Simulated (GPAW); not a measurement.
# RbCl (Pm-3m): G0W0 on several meshes in GPAW

Wanted: mesh dependence and cost of G0W0 for RbCl (Pm-3m).

Calculated with GPAW 26.7.0; LDA and many-body steps on it, plane waves.

### 1. The structure

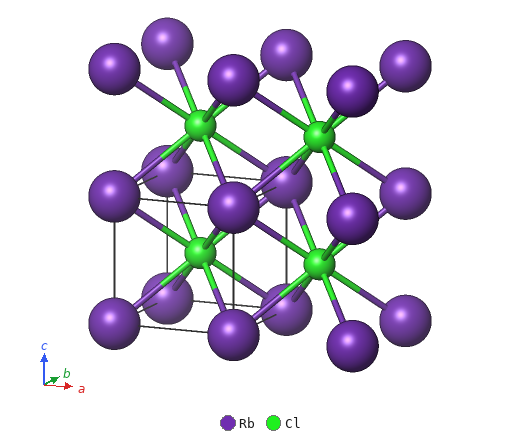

The cell as given, slightly off an axis (rubidium purple, chlorine green). 2×1×2 cells are drawn. Some periodic images of atoms are drawn too.

Coordinates:

```xyz
2
Lattice="3.9360 0.0000 0.0000 0.0000 3.9360 0.0000 0.0000 0.0000 3.9360" Properties=species:S:1:pos:R:3 pbc="T T T"
Rb    0.0000    0.0000    0.0000
Cl    1.9680    1.9680    1.9680
```

The cell and positions are those that the Materials Project relaxed with its own functionals (PBE, PBE+U or r2SCAN), kept fixed. This is not the form that RbCl usually takes at ambient conditions.

### 2. Empty states on the mesh, 4×4×4 mesh, 401 bands

This step: GPAW 26.7.0; DFT, LDA, plane waves, PAW.

The sums over transitions need many empty states on a uniform mesh; this step solves for them.

run.py

```python
import json
import numpy as np
from gpaw.mpi import world
from gpaw import GPAW

calc = GPAW('gs.gpw').fixed_density(kpts={'size': (4, 4, 4), 'gamma': True},
    parallel={'domain': 1, 'band': 1},
    txt='nscf.txt')
calc.diagonalize_full_hamiltonian(nbands=401)
calc.write('full.gpw', mode='all')
res = {}
kpts = calc.get_ibz_k_points()
res['kpts'] = kpts
res['eigenvalues'] = [calc.get_eigenvalues(kpt=k) for k in range(len(kpts))]
res['n_electrons'] = calc.get_number_of_electrons()

if world.rank == 0:
    with open('result.json', 'w') as f:
        json.dump(res, f, default=lambda x: x.tolist())
```

On the command line:

```console
$ mpirun -n 4 gpaw python run.py
```

Numbers of over 12 decimals in the logs are rounded to 6 here.

What it wrote:

```text
Diagonalizing LCAO Hamiltonian
Converting LCAO to pw mode
convergence criteria:
- Maximum integral of absolute [eigenst]ate change: 4e-08 eV^2 / valence electron
maximum number of iterations: 100

SCF iterations
|iter     |     time |      energy | eigst |  dens |
|iter:   1|  |             | +1.49 |       |
|iter:   2|  |             | +0.21 |       |
|iter:   3|  |             | -0.10 |       |
[...]
|iter:   8|  |             | -5.84 |       |
|iter:   9|  |             | -6.88 |       |
|iter:  10|  |             | -7.61c|       |
SCF steps: 10
  __  _  _
 | _ |_)|_||  |
 |__||  | ||/\| - 26.7.0

Input parameters:
  mode=PW(ecut=450.000000),
  convergence={'density': 1e-06, 'bands': -3},
  gpts=array([20, 20, 20]),
  kpts=MonkhorstPack(size=(4, 4, 4), gamma=True),
  maxiter=100,
  nbands=15,
  occupations=Occupations(name='fermi-dirac', width=0.001, fixmagmom=False),
  parallel={'domain': 1, 'band': 1},
  xc=XC(name='LDA')
Matrix size: 1357x1357
# Writing to full.gpw (mode='all')
  [... matrices ...]

timing:  # [seconds]
  Total: 8.843  # ━━━━━━━━━━━━━━━━━━━━━━━━━━━━━━━━━━━━━━━━━━━━━━━━━━━━━━━━━━━
```

It took 13 s on 4 MPI ranks of Arm Neoverse V1, shared host; peak memory 1.2 GiB.

Numbers from this step:

- gap: 4.527 eV
- k of the valence top: 0.5, 0.5, 0
- k of the conduction bottom: 0, 0, 0
- least direct gap: 4.624 eV
- k points computed: 10
- lowest point of the top converged band, above the valence top: 191.7116 eV

On this mesh the gap is 4.527 eV.

### 3. 4×4×4

G0W0 replaces the xc potential by the self-energy, built once from these orbitals. Only a window of levels is corrected, while the sums run over the empty bands that the input names.

This step: G0W0 on LDA, plane waves, PAW.

run.py

```python
import json
import numpy as np
from gpaw.mpi import world
from gpaw.response.g0w0 import G0W0

gw = G0W0('full.gpw',
    filename='gw',
    kpts=[0, 7],
    bands=(6, 10),
    ecut=60,
    nbands=64,
    integrate_gamma='WS',
    ppa=True)
gw.calculate()
res = {mode: {k: v for k, v in r.items() if k != 'sigma_eskwn'}
       for mode, r in gw.all_results.items()}

if world.rank == 0:
    with open('result.json', 'w') as f:
        json.dump(res, f, default=lambda x: x.tolist())
```

On the command line:

```console
$ mpirun -n 4 gpaw python run.py
```

What it wrote:

```text
Using integrator: PointIntegrator
FrequencyGridDescriptor(from 0.000+0.000j to 0.000+27.211j eV, 2 points)
Nonperiodic BCs:  [False False False]
Using integrator: PointIntegrator
FrequencyGridDescriptor(from 0.000+0.000j to 0.000+27.211j eV, 2 points)
Nonperiodic BCs:  [False False False]
  ___  _ _ _
 |   || | | |
 | | || | | |
 |__ ||_____|
 |___|

BZ k-points: Symmetries present (total): 48

  [... matrices ...]
64 k-points: 4 x 4 x 4 Monkhorst-Pack grid + [1/8,1/8,1/8]
10 k-points in the irreducible part of the Brillouin zone
       k-points in crystal coordinates                weights
   0:     0.00000000    0.00000000    0.00000000          1/64
   1:     0.25000000    0.00000000    0.00000000          6/64
   2:     0.25000000    0.25000000    0.00000000         12/64
   3:     0.25000000    0.25000000    0.25000000          8/64
   4:     0.50000000    0.00000000    0.00000000          3/64
   5:     0.50000000    0.25000000    0.00000000         12/64
   6:     0.50000000    0.25000000    0.25000000         12/64
   7:     0.50000000    0.50000000    0.00000000          3/64
   8:     0.50000000    0.50000000    0.25000000          6/64
   9:     0.50000000    0.50000000    0.50000000          1/64

Distributing spins, k-points and bands (1 x 2 x 4) over 4 processes
Number of blocks: 1

Quasi particle states:
k-points (IBZ indices): [0, 7]
Band range: (6, 10)
  [... matrices ...]
Computational parameters:
Plane wave cut-off: 60 eV
Number of bands: 64
Coulomb cutoff: None
Broadening: 0.1 eV

fxc modes: GW
Kernel: RPA
Using Godby-Needs plasmon-pole approximation:
  Fitting energy: i*E0, E0 = 1.000 Hartree
Summing all q:

Calculating screened Coulomb potential
No Coulomb truncation
FrequencyGridDescriptor(from 0.000+0.000j to 0.000+27.211j eV, 2 points)
Removing empty qpoint cache files...

Calculating chi0 body with:
    Ground state adapter containing:
    Number of spins: 1
    Number of kpoints: 64
    Number of irreducible kpoints: 10
    Number of completely occupied states: 8
    Number of partially occupied states: 8
    Occupied states memory: 0.9765625 M / cpu

    Linear response parametrization:
    q_c: [0.0, 0.0, 0.0]
    Number of frequency points: 2
    Planewave cutoff: 60.0
    Number of bands: 64
    Number of planewaves: 81
    Broadening (eta): 1e-06
    comm.size: 4
    kncomm.size: 4
    blockcomm.size: 1

    Memory estimate of potentially large arrays:
        chi0_wGG: 0.200226 M / cpu
Integrating chi0 body.

Symmetries of q_c:
    Direct symmetries (Uq -> q): 48
    Indirect symmetries (TUq -> q): 0
In total 48 allowed symmetries.

  [... matrices ...]
10 groups of equivalent kpoints. 84.375% reduction.

Integral kind: response function
Integrating chi0 head and wings.

Symmetries of q_c:
    Direct symmetries (Uq -> q): 48
    Indirect symmetries (TUq -> q): 0
In total 48 allowed symmetries.

  [... matrices ...]
10 groups of equivalent kpoints. 84.375% reduction.

Integral kind: response function wings

Calculating chi0 body with:
    Ground state adapter containing:
    Number of spins: 1
    Number of kpoints: 64
    Number of irreducible kpoints: 10
    Number of completely occupied states: 8
    Number of partially occupied states: 8
    Occupied states memory: 0.9765625 M / cpu

    Linear response parametrization:
[... the further q-points ...]

Results:
f:      Occupation numbers
eps:     KS-eigenvalues [eV]
vxc:     KS vxc [eV]
exx:     Exact exchange [eV]
sigma:   Self-energies [eV]
dsigma:  Self-energy derivatives
Z:       Renormalization factors
qp:      QP-energies [eV]

k-point 0 (0): (0.000, 0.000, 0.000)                GW
band       f     eps     vxc     exx   sigma  dsigma       Z      qp
                                                                   GW
   6   1.000   0.812 -16.614 -20.778   2.550  -0.252   0.799  -0.476
   7   1.000   0.812 -16.614 -20.778   2.550  -0.252   0.799  -0.477
   8   0.000   5.436 -10.061  -5.418  -3.115  -0.151   0.869   6.763
   9   0.000   6.837  -8.746  -3.985  -2.995  -0.147   0.872   8.375

k-point 1 (7): (0.500, 0.500, 0.000)                GW
band       f     eps     vxc     exx   sigma  dsigma       Z      qp
                                                                   GW
   6   1.000   0.044 -15.788 -20.183   2.640  -0.271   0.787  -1.336
   7   1.000   0.909 -16.642 -20.804   2.552  -0.251   0.799  -0.378
   8   0.000   6.747  -9.054  -4.252  -3.078  -0.148   0.871   8.250
   9   0.000   7.548  -9.753  -4.853  -3.045  -0.151   0.869   9.160
```

Run time: 11 s. Hardware: 4 MPI ranks; peak memory 0.96 GiB; 43 s of CPU time.

Numbers from this step:

```
G0W0 gap on the points computed              : 7.141 eV
least direct G0W0 gap on the computed points : 7.239 eV
Z at the valence top                         : 0.7993
Z at the conduction bottom                   : 0.8688
starting gap on the mesh                     : 4.527 eV
k of the valence top                         : 0.5, 0.5, 0
k of the conduction bottom                   : 0, 0, 0
```

The gap on the mesh goes from 4.53 eV to 7.14 eV, a correction of +2.61 eV.

### 4. Empty states on the mesh, 6×6×6 mesh, 74 bands

This step: DFT, LDA, plane waves, PAW.

run.py

```python
import json
import numpy as np
from gpaw.mpi import world
from gpaw import GPAW

calc = GPAW('gs.gpw').fixed_density(kpts={'size': (6, 6, 6), 'gamma': True},
    nbands=86,
    convergence={'bands': 74},
    txt='nscf.txt')
calc.write('full.gpw', mode='all')
res = {}
kpts = calc.get_ibz_k_points()
res['kpts'] = kpts
res['eigenvalues'] = [calc.get_eigenvalues(kpt=k) for k in range(len(kpts))]
res['n_electrons'] = calc.get_number_of_electrons()

if world.rank == 0:
    with open('result.json', 'w') as f:
        json.dump(res, f, default=lambda x: x.tolist())
```

On the command line:

```console
$ mpirun -n 4 gpaw python run.py
```

What it wrote:

```text
Diagonalizing LCAO Hamiltonian
Converting LCAO to pw mode
convergence criteria:
- Maximum integral of absolute [eigenst]ate change: 4e-08 eV^2 / valence electron
maximum number of iterations: 100

SCF iterations
|iter     |     time |      energy | eigst |  dens |
|iter:   1|  |             | +4.09 |       |
|iter:   2|  |             | +2.88 |       |
|iter:   3|  |             | +1.72 |       |
[...]
|iter:  12|  |             | -6.67 |       |
|iter:  13|  |             | -7.23 |       |
|iter:  14|  |             | -7.88c|       |
SCF steps: 14
  __  _  _
 | _ |_)|_||  |
 |__||  | ||/\| - 26.7.0

Input parameters:
  mode=PW(ecut=450.000000),
  convergence={'bands': 74},
  gpts=array([20, 20, 20]),
  kpts=MonkhorstPack(size=(6, 6, 6), gamma=True),
  maxiter=100,
  nbands=86,
  occupations=Occupations(name='fermi-dirac', width=0.001, fixmagmom=False),
  parallel={},
  xc=XC(name='LDA')
# Writing to full.gpw (mode='all')
  [... matrices ...]

timing:  # [seconds]
  Total: 0.046  # ━━━━━━━━━━━━━━━━━━━━━━━━━━━━━━━━━━━━━━━━━━━━━━━━━━━━━━━━━━━
```

Wall time 15 s (4 MPI ranks); peak memory 0.66 GiB; 58 s of CPU time.

This step gave:

| Item | Value |
| --- | --- |
| gap | 4.527 eV |
| k of the valence top | 0.5, 0.5, 0 |
| k of the conduction bottom | 0, 0, 0 |
| least direct gap | 4.624 eV |
| k points computed | 20 |
| lowest point of the top converged band, above the valence top | 54.4163 eV |

On this mesh the gap is 4.527 eV.

### 5. 6×6×6

This step: G0W0 on LDA, plane waves, PAW.

run.py

```python
import json
import numpy as np
from gpaw.mpi import world
from gpaw.response.g0w0 import G0W0

gw = G0W0('full.gpw',
    filename='gw',
    kpts=[0, 16],
    bands=(6, 10),
    ecut=60,
    nbands=64,
    integrate_gamma='WS',
    ppa=True)
gw.calculate()
res = {mode: {k: v for k, v in r.items() if k != 'sigma_eskwn'}
       for mode, r in gw.all_results.items()}

if world.rank == 0:
    with open('result.json', 'w') as f:
        json.dump(res, f, default=lambda x: x.tolist())
```

On the command line:

```console
$ mpirun -n 4 gpaw python run.py
```

What it wrote:

```text
Using integrator: PointIntegrator
FrequencyGridDescriptor(from 0.000+0.000j to 0.000+27.211j eV, 2 points)
Nonperiodic BCs:  [False False False]
Using integrator: PointIntegrator
FrequencyGridDescriptor(from 0.000+0.000j to 0.000+27.211j eV, 2 points)
Nonperiodic BCs:  [False False False]
  ___  _ _ _
 |   || | | |
 | | || | | |
 |__ ||_____|
 |___|

BZ k-points: Symmetries present (total): 48

  [... matrices ...]
216 k-points: 6 x 6 x 6 Monkhorst-Pack grid + [1/12,1/12,1/12]
20 k-points in the irreducible part of the Brillouin zone
       k-points in crystal coordinates                weights
   0:     0.00000000    0.00000000    0.00000000          1/216
   1:     0.16666667    0.00000000    0.00000000          6/216
   2:     0.16666667    0.16666667    0.00000000         12/216
[...]
9:     0.33333333    0.33333333    0.33333333          8/216
          ...
  19:     0.50000000    0.50000000    0.50000000          1/216

Distributing spins, k-points and bands (1 x 2 x 4) over 4 processes
Number of blocks: 1

Quasi particle states:
k-points (IBZ indices): [0, 16]
Band range: (6, 10)
  [... matrices ...]
Computational parameters:
Plane wave cut-off: 60 eV
Number of bands: 64
Coulomb cutoff: None
Broadening: 0.1 eV

fxc modes: GW
Kernel: RPA
Using Godby-Needs plasmon-pole approximation:
  Fitting energy: i*E0, E0 = 1.000 Hartree
Summing all q:

Calculating screened Coulomb potential
No Coulomb truncation
FrequencyGridDescriptor(from 0.000+0.000j to 0.000+27.211j eV, 2 points)
Removing empty qpoint cache files...

Calculating chi0 body with:
    Ground state adapter containing:
    Number of spins: 1
    Number of kpoints: 216
    Number of irreducible kpoints: 20
    Number of completely occupied states: 8
[...]
q_c: [1.3877787807814457e-17, 1.3877787807814457e-17, 1.3877787807814457e-17]
    Number of frequency points: 2
    Planewave cutoff: 60.0
    Number of bands: 64
    Number of planewaves: 81
    Broadening (eta): 1e-06
    comm.size: 4
    kncomm.size: 4
    blockcomm.size: 1

    Memory estimate of potentially large arrays:
        chi0_wGG: 0.200226 M / cpu
Integrating chi0 body.

Symmetries of q_c:
    Direct symmetries (Uq -> q): 48
    Indirect symmetries (TUq -> q): 0
In total 48 allowed symmetries.

  [... matrices ...]
20 groups of equivalent kpoints. 90.740741% reduction.

Integral kind: response function
Integrating chi0 head and wings.

Symmetries of q_c:
    Direct symmetries (Uq -> q): 48
    Indirect symmetries (TUq -> q): 0
In total 48 allowed symmetries.

  [... matrices ...]
20 groups of equivalent kpoints. 90.740741% reduction.

Integral kind: response function wings

Calculating chi0 body with:
    Ground state adapter containing:
    Number of spins: 1
    Number of kpoints: 216
    Number of irreducible kpoints: 20
    Number of completely occupied states: 8
    Number of partially occupied states: 8
[... the further q-points ...]

Results:
f:      Occupation numbers
eps:     KS-eigenvalues [eV]
vxc:     KS vxc [eV]
exx:     Exact exchange [eV]
sigma:   Self-energies [eV]
dsigma:  Self-energy derivatives
Z:       Renormalization factors
qp:      QP-energies [eV]

k-point 0 (0): (0.000, 0.000, 0.000)                GW
band       f     eps     vxc     exx   sigma  dsigma       Z      qp
                                                                   GW
   6   1.000   0.812 -16.614 -20.766   2.545  -0.254   0.797  -0.469
   7   1.000   0.812 -16.614 -20.766   2.545  -0.254   0.797  -0.469
   8   0.000   5.436 -10.061  -5.437  -3.100  -0.151   0.869   6.760
[...]
k-point 1 (16): (0.500, 0.500, 0.000)                GW
band       f     eps     vxc     exx   sigma  dsigma       Z      qp
                                                                   GW
[...]
8   0.000   6.747  -9.054  -4.253  -3.073  -0.147   0.872   8.254
   9   0.000   7.548  -9.753  -4.859  -3.040  -0.153   0.867   9.156
```

It took 36 s on 4 MPI ranks; peak memory 1.2 GiB; 2.4 min of CPU time.

This step gave:

```
G0W0 gap on the points computed              : 7.132 eV
least direct G0W0 gap on the computed points : 7.229 eV
Z at the valence top                         : 0.7981
Z at the conduction bottom                   : 0.8691
starting gap on the mesh                     : 4.527 eV
k of the valence top                         : 0.5, 0.5, 0
k of the conduction bottom                   : 0, 0, 0
```

Against G0W0 in GPAW (4×4×4 mesh, 64 bands, screening to 60 eV, Godby-Needs plasmon pole), the gap moves by −0.008 eV.

### 6. The runs together

Times are wall times on 4 MPI ranks of Arm Neoverse V1, shared host, good to a factor of about two.

| run | mesh | bands | screening cutoff (eV) | DFT gap (eV) | gap on the mesh (eV) | direct (eV) | time |
| --- | --- | --- | --- | --- | --- | --- | --- |
| 4×4×4 | 4×4×4 | 64 | 60 | 4.527 | 7.141 | 7.239 | 11 s |
| 6×6×6 | 6×6×6 | 64 | 60 | 4.527 | 7.132 | 7.229 | 36 s |

### 7. What came out

```yaml
4x4x4: 7.141 eV
6x6x6: 7.132 eV
known_limits: not at the basis limit; no spin-orbit coupling; coarse k mesh
```

6×6×6: −0.008 eV against 4×4×4. Bands and cutoff are finite, so the gap is not at the basis limit. The miss can reach some tenths of an eV and take either sign; the mesh is an error of its own. These stock PAW sets were not made for GW. In the G0W0 runs levels were corrected at 2 k points alone, so a gap called «on the mesh» is the least over those, and an edge elsewhere would be missed. The 4×4×4 mesh is coarse for this cell, which bears on the long-range parts of exchange and screening. The many-body steps are scalar-relativistic: spin-orbit coupling is not in them.

[Paths, hosts, dates, memory and timing lines, banners, echoed tables and standing remarks are left out of the program output.]

[Logs are printed without paths, hosts, clocks, repeated set-up lines and the standing remarks that a program may print on its own settings, such as how far it seeks lower states.]

[Runs of the session that timed out or met a known fault of the program may be left out.]

[Hosts, paths, dates, database ids (printed as entryN), source tags and the programs' standing remarks are cut or masked in the printed files.]
